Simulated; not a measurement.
# The crystal structure of Li₉NS₃

Li₉NS₃ in the cubic space group Pm3̄m, a = 5.504 Å. The picture shows the structure after relaxing cell and atoms with PBE.

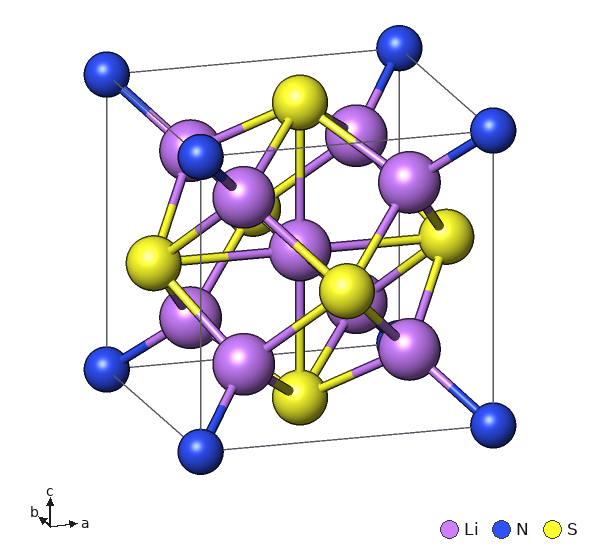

An atom on a face belongs half to this cell, one on an edge a quarter and one at a corner an eighth, since the neighbouring cells share it. That gives:

```
element        place  drawn  share of each  atoms
     Li       inside      9              1      9
      N  at a corner      8            1/8      1
      S    on a face      6            1/2      3
```

So the cell holds 9 Li, 1 N and 3 S, which is one formula unit of Li₉NS₃.

Its volume is 166.69 Å³ and the atoms in it weigh 172.65 u, so the density is 172.65 × 1.6605 / 166.69 = 1.72 g/cm³.

The structure is taken as given: this run doesn't tell whether it is the form that the compound takes at room conditions.

Run time: 6.8 s on 1 thread of AMD EPYC 9R45 (Zen 5), shared host (cell relaxation, PBE, Li9S3N, 13 atoms, k-mesh 5×5×5, cutoff 420 eV).
